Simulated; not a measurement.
# Single-point calculation, with input and output: InF4 (charge −1)

System: InF4, charge −1.
Method: RKS PBE0-D4/def2-TZVPD.

The geometry comes from this level: PBE0-D4/def2-SVPD.

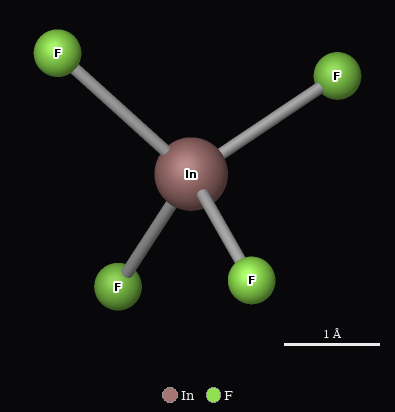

The structure as given in the input (ball-and-stick view, seen at a tilt). Sticks mark near contacts.

## Results in brief

```tsv
quantity	value
outcome	converged
total energy	−16042.5411 eV
mean-field energy	−16042.4680 eV
dispersion energy	−0.0732 eV
SCF solution under orbital rotations	stable
HOMO	−5.64 eV
LUMO	2.51 eV
hardware	4 threads of Arm Neoverse V2, 23 GiB of memory available, shared host
wall time	2.8 s (CPU time 10 s)
peak memory	0.53 GiB
```

## The input
```yaml
crystal:
  periodic: [false, false, false]
  atoms:
    - {symbol: In, position_ang: [0.000038, -0.000051, -0.000096]}
    - {symbol: F, position_ang: [0.011195, -0.018217, 2.002068]}
    - {symbol: F, position_ang: [1.884204, 0.010754, -0.676951]}
    - {symbol: F, position_ang: [-0.951627, 1.638157, -0.647740]}
    - {symbol: F, position_ang: [-0.943809, -1.630654, -0.677281]}
basis:
  gaussian: {orbitals: def2-TZVPD, initial_orbitals: start.molden}
total_charge: -1
hamiltonian: {xc: pbe0, dispersion: d4}
scf: {omitted_lower_state_checks: [starts]}
output: {orbitals: {seedname: orbitals}}
```

Command:
```bash
dft run in.yaml --threads 4 --pin off --events-out ev --progress --plain --max-ram 3916MiB
```

## What the program printed
```
Functional definition: PBE0
  name "PBE0"
  cite "Adamo & Barone, J. Chem. Phys. 110, 6158 (1999) doi:10.1063/1.478522"
  cite "Perdew, Burke & Ernzerhof, Phys. Rev. Lett. 77, 3865 (1996) doi:10.1103/PhysRevLett.77.3865"
  parent pbe
  parameter a = 0.25
  parameter kappa = 0.804
  parameter beta = 0.06672455060314922
  exchange = (1 - a)*pbe_x(kappa = kappa, mu = beta*pi^2/3) + a*exact_x
  correlation = pbe_c(beta = beta)
these checks for a lower state are left out or cut short: starts
1301 factors; their error is unknown
mean field evaluation 1: about -16035.7457 eV, gradient 2.3e2 eV
mean field evaluation 2: about -16041.9436 eV, gradient 8.8e0 eV
mean field evaluation 4: about -16042.3889 eV, gradient 1.2e-3 eV
mean field evaluation 8: about -16042.4679 eV, gradient 9.9e-6 eV
mean field -16042.46792687 eV, -589.5498223373 hartree, gradient 9.8e-6 eV, S^2 0.000000; 0 other end points of the search recorded, 0 dependent functions left out
reference -16042.46796845 eV, -589.5498238650 hartree; 29, 29 occupied and 187, 187 virtual orbitals, 1301 factors
Total energy: -16042.54112108 eV, -589.5525121746 hartree
Checks for a lower state left out: starts
```

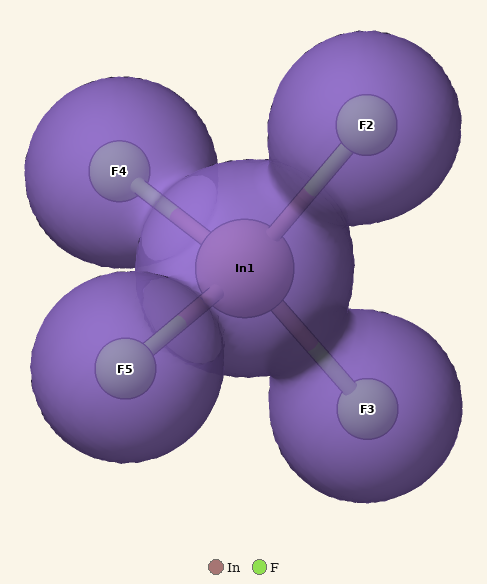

Isosurface of the total electron density at 0.4 e/Å³ (purple), seen from the side. At this value the surface is in one piece. On the grid the lowest density along these lines, outside the cores, is 0.66 e/Å³ (In–F, 2.00 Å).

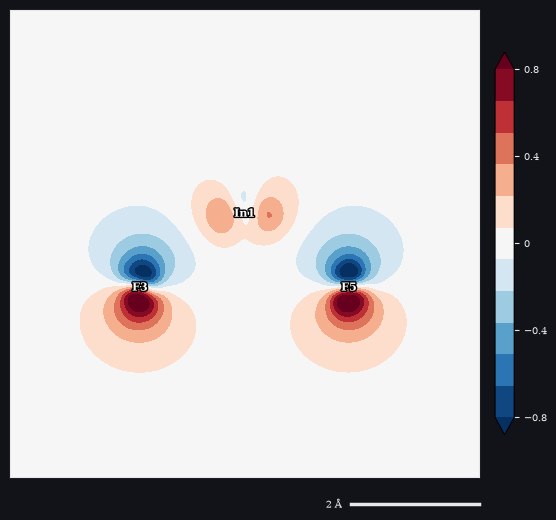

The HOMO on the plane of atoms F3, In1 and F5 (values in Å⁻³ᐟ²; the overall sign is arbitrary). Its energy is −5.64 eV.

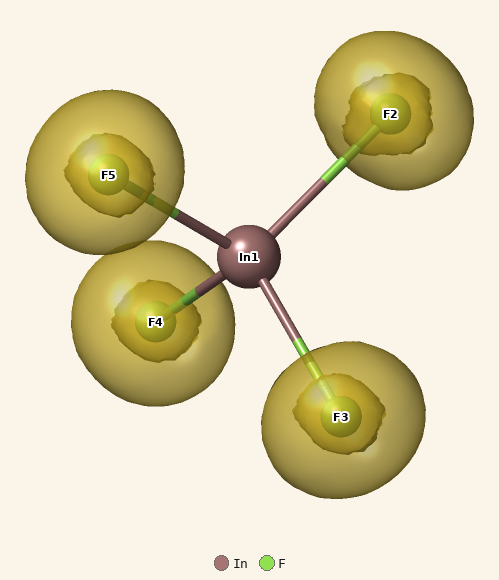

Isosurface of the electron localisation function at 0.75 (yellow), seen at a tilt. Only the valence region is drawn (cores and ρ < 0.01 e/Å³ removed). Values along some short contacts: In–F (2.00 Å): the ELF peaks at about 0.80 in the valence shell of F, 0.5 Å from its nucleus, and drops to about 0.15 between the two atoms.

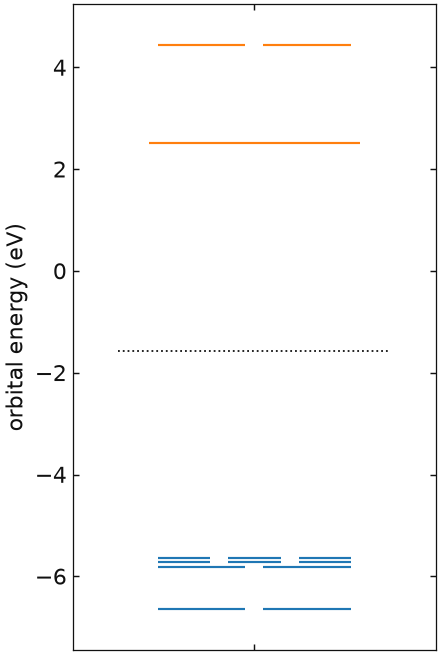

Orbital energies near the frontier; the dotted line parts filled from empty levels, and levels within 0.02 eV of each other stand side by side. Highest filled −5.64 eV, lowest empty 2.51 eV, 8.15 eV apart.
